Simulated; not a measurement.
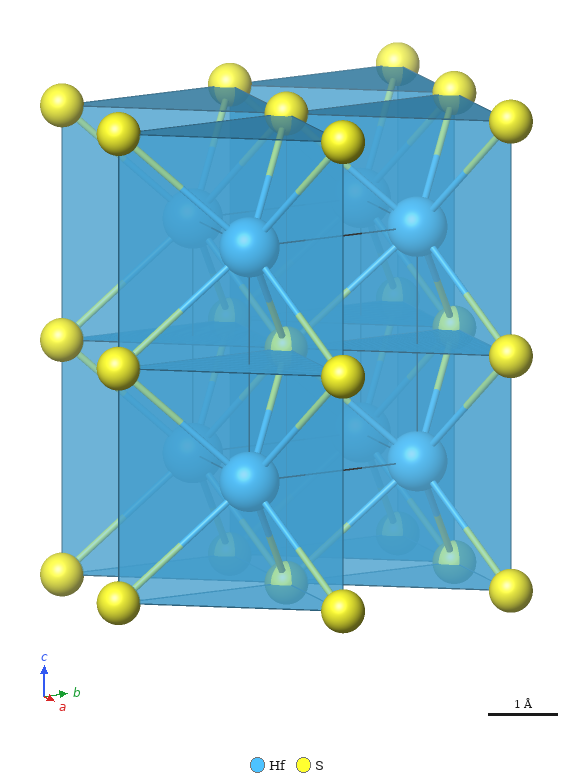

Fig. 1: The structure (polyhedral view of the cell of the calculation, seen slightly off an axis; polyhedra are completed across the faces of the cell).

Single-point calculation of HfS (charge −0.1)

HfS (2 atoms in the cell, total charge −0.1), computed with DFT PBE, scalar-relativistic, plane waves, PAW, no spin polarisation.

The structure derives from a Materials Project entry.

Output
```
Engine: dft, aarch64-unknown-linux-gnu
Pseudopotentials: kind: paw
Pseudopotential: Hf, paw, valence charge 26, recommended cutoff 420 eV (normal), Hf.paw
Pseudopotential: S, paw, valence charge 6, recommended cutoff 420 eV (normal), S.paw
Functional definition: PBE
  parameter kappa = 0.804
  parameter beta = 0.06672455060314922
  exchange = pbe_x(kappa = kappa, mu = beta*pi^2/3)
  correlation = pbe_c(beta = beta)
Crystal: 2 atoms, lattice volume = 34.033 Å³
Basis set: ecut = 420 eV, 671 PW (Γ), exchange–correlation on 48×48×48 points (8 copies of the dense FFT grid, shifted against one another)
Bands: 21, of which v1, the nominal top of the filled ones, is band 16 counted from 1 (15 counted from 0)
Symmetry: 12 space group operations
Space group: P-6m2 (ITA 187), of the structure as read, at distance tolerance 3.2e-5 Å
k-points: 60 of 648 (time reversal used)
Non-local potential: Hf, projectors of the file, l = 0: 3, l = 1: 2, l = 2: 2, l = 3: 3
Non-local potential: S, projectors of the file, l = 0: 2, l = 1: 2, l = 2: 2
PAW form: soft (Blöchl's): semilocal exchange-correlation on the pseudo side does not see the compensation charge
PAW one-centre angular grid: Hf, 590 points (default); XC on 64 Gauss nodes
PAW one-centre angular grid: S, 110 points (default); XC on 64 Gauss nodes
Initial density: superposition of atomic densities (neutral atoms scaled as one to the charged cell's electrons: chi_scale 0, normalization atom), corrected by the library's trained network
Initial wavefunctions: pseudopotential atomic-orbital guess
Functional: x = pbe(κ = 0.804, μ = 0.2195149727645171), c = pbe(β = 0.06672455060314922)
SCF iter   1: F=—  HF=-16624.577338 eV  |F-HF|=—  |Δ(HF+E_count)|=         —  Δρ=1.85e-2  dr2=1.36e-1  ethr=1.77e-3  ⟨swp⟩=5.1  Hψ=5399  notcnv=0
preconditioner: auto → none  [insulator: Δε(μ)=0.062 eV  Ē_g=17.443 eV  σ=0.050 eV  W_gap=0.62  n_scr=8 (ndim 8)  ℏωp=34.9 eV  f_vac=0.000  D(μ)=0.64/eV (n_scr^D=2)  ε∞_Penn≈5.0]
SCF iter   2: F=—  HF=-16624.528902 eV  |F-HF|=—  |Δ(HF+E_count)|=   4.84e-2  Δρ=4.82e-3  dr2=1.40e-2  ethr=4.24e-4  ⟨swp⟩=2.4  Hψ=2986  notcnv=0  defer=50
SCF iter   3: F=—  HF=-16624.520819 eV  |F-HF|=—  |Δ(HF+E_count)|=   8.08e-3  Δρ=2.00e-3  dr2=1.14e-3  ethr=4.36e-5  ⟨swp⟩=2.0  Hψ=2161  notcnv=0  defer=50
SCF iter   4: F=—  HF=-16624.520819 eV  |F-HF|=—  |Δ(HF+E_count)|=   8.22e-8  Δρ=6.28e-4  dr2=1.13e-4  ethr=3.55e-6  ⟨swp⟩=2.0  Hψ=2175  notcnv=0  defer=50
SCF iter   5: F=—  HF=-16624.521005 eV  |F-HF|=—  |Δ(HF+E_count)|=   1.86e-4  Δρ=1.95e-4  dr2=8.41e-6  ethr=3.52e-7  ⟨swp⟩=2.0  Hψ=2175  notcnv=0  defer=50
SCF iter   6: F=—  HF=-16624.521043 eV  |F-HF|=—  |Δ(HF+E_count)|=   3.82e-5  Δρ=4.02e-5  dr2=3.67e-7  ethr=2.62e-8  ⟨swp⟩=2.0  Hψ=2186  notcnv=0  defer=50
SCF iter   7: F=-16624.521043 eV  HF=-16624.521043 eV  |F-HF|=3.97e-9  |Δ(HF+E_count)|=   5.03e-8  Δρ=6.65e-6  dr2=7.81e-9  ethr=3.12e-10  ⟨swp⟩=7.8  Hψ=5685  notcnv=0
SCF 1 converged in 7 iterations: F = -16624.521043 eV  dr2 = 7.81e-9
  greatest PAW one-centre occupation: 0.998 electrons in one spin orbital (limit 2), on the Hf atom at site 0 (counted from 0), in its partial waves of l = 3
```

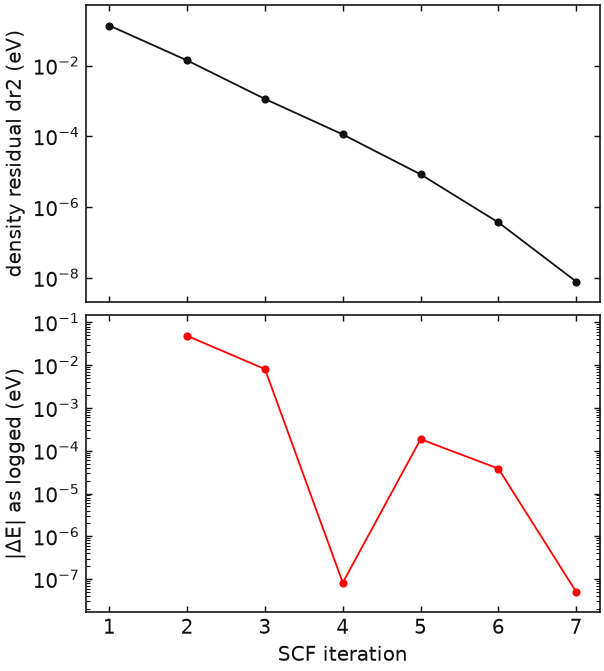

Fig. 2: Convergence of the self-consistent field: density residual dr2 and size of the energy change against the SCF iteration. The residual falls at every step.

```
SCF converged after 7 iterations
Free energy (F): -16624.521043 eV
Harris-Foulkes:  -16624.521043 eV  (|F-HF|=3.97e-9)
Internal energy: -16624.520542 eV  (E = F + TS)
E sigma→0 (E₀):  -16624.520792 eV
Entropy (-TS):   -0.000501 eV (-0.251 meV/atom)
Fermi energy:    19.001611 eV
--- Per-component energies (eV) ---
  E_band       = 43.858353
  E_kinetic    = 537.159464
  E_local      = -5667.178944  (includes V_loc(G=0)·N_el)
  E_nonlocal   = -1216.503473
  E_hartree    = 2664.468748
  E_xc         = -400.253765
  E_vxc        = -358.089164  (∫ρ·V_xc dr)
  E_paw        = -7527.464721  (= ΣΔE_a)
  E_vpaw       = 1419.532149  (= ΣTr[D̂ρ^β])
  E_aug_tail   = 0.000000  (compensation charges beyond the density's cutoff)
  E_ewald      = -5014.747851
  E_smearing   = -0.000501  (= −TS)
  E_closure    = 0.000000  (closes the sum)
  E_deformation_potential = -2.471559  (in the stress; not in F)
  Σ components = -16624.521043   (vs F -16624.521043, Δ=0.00e0)
--- Forces (eV/Å), atoms counted from 1 ---
  atom   1  Hf     0.00000000     0.00000000     0.00000000
  atom   2  S     -0.00000000     0.00000000     0.00000000
  max |Σ_I F_I| component: 2.06e-16 eV/Å
--- Stress (GPa, compression-positive) ---
       -0.468223       0.000000      -0.000000
        0.000000      -0.468223      -0.000000
       -0.000000      -0.000000       0.563119
  P = ⅓ Tr σ = -0.1244 GPa (-1.244 kbar)
--- Band table (eV; the first three rows and the last of 60) ---
  k-point 0: bands = ["-43.8932", "-12.6746", "-12.4013", "-12.4013", "2.2455", "6.1375", "6.1410", "6.1410", "6.1473", "6.1473", "6.1904", "6.2330", "14.5706", "14.5706", "14.7875", "15.5084", "20.1709", "21.2314", "21.2314", "21.5883", "21.5883"]
  k-point 1: bands = ["-43.8920", "-12.7179", "-12.3978", "-12.3978", "2.4342", "6.1342", "6.1415", "6.1415", "6.1475", "6.1475", "6.1897", "6.2331", "13.3706", "14.6458", "14.6458", "16.7579", "20.0190", "20.0190", "20.6240", "22.5493", "22.5493"]
  k-point 2: bands = ["-43.8891", "-12.8207", "-12.3894", "-12.3894", "2.9339", "6.1285", "6.1372", "6.1372", "6.1538", "6.1538", "6.1865", "6.2331", "11.6722", "14.8210", "14.8210", "18.3030", "19.0454", "19.0454", "21.6059", "22.2004", "22.2004"]
  k-point 59: bands = ["-43.8656", "-12.8457", "-12.6437", "-12.6088", "4.0581", "6.1433", "6.1517", "6.1519", "6.1522", "6.1897", "6.2179", "6.2390", "11.3059", "12.0396", "13.4499", "18.3024", "21.0945", "22.5330", "22.8669", "24.3217", "24.5669"]
--- Bader charges: 2 sites ---
  site symbol  charge [e]  shift [e]
     0     Hf      1.3035     0.0005
     1      S     -1.4035     0.0005
  estimated error of the sums over rays = 3.9e-4 e
```

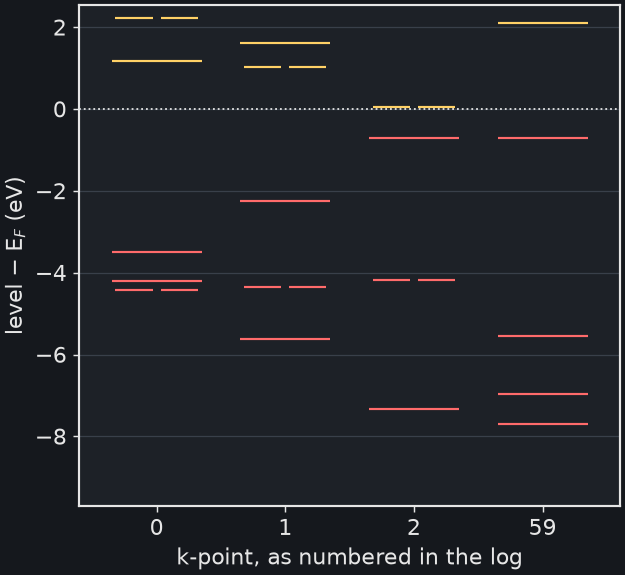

Fig. 3: Kohn–Sham levels near the Fermi level (dotted) at the few k-points that the log prints; levels within 0.02 eV of each other stand side by side. The system is metallic on the full mesh.

This output came from the following input.

Input
```yaml
crystal:
  lattice:
    - [3.3851959966, 0.0, 0.0]
    - [-1.6925979983, 2.9316657298, 0.0]
    - [0.0, 0.0, 3.42923596]
  atoms:
    - { symbol: Hf, position: [0.0, 0.0, 0.0] }
    - { symbol: S, position: [0.66666667, 0.33333333, 0.5] }
total_charge: -0.1
basis:
  ecutwfc: 420
  fft_grid_basis: typed
kpoints:
  mp_grid: { grid: [9, 9, 8] }
hamiltonian:
  xc: pbe
scf:
  occupations: { method: gaussian, width: 0.05 }
output:
  forces: true
  stress: true
  eigenvalues: true
  bader: true
  write_density: true
  volumetric_format: npy
```

Launched with:
```bash
dft run input.yaml --threads 1 --pin off --max-ram 2560MiB --backend cpu --events-out ev --progress --plain --runs-dir out
```

Summary

| quantity | value |
| --- | --- |
| outcome | converged |
| space group (tolerance 0.01 Å) | P-6m2 (187) |
| electrons treated | 32.100 |
| free energy | −16624.5210 eV |
| Fermi energy | 19.002 eV |
| gap on the k-point mesh | none (metallic) |
| pressure | −0.12 GPa |
| largest force (length of the vector) | under 0.001 eV/Å |
| hardware | 1 thread of Arm Neoverse V2, 24 GiB of memory available, shared host |
| wall time | 13 s |
| peak memory | 0.33 GiB |

Remarks

Spin–orbit coupling is left out, which matters for Hf.
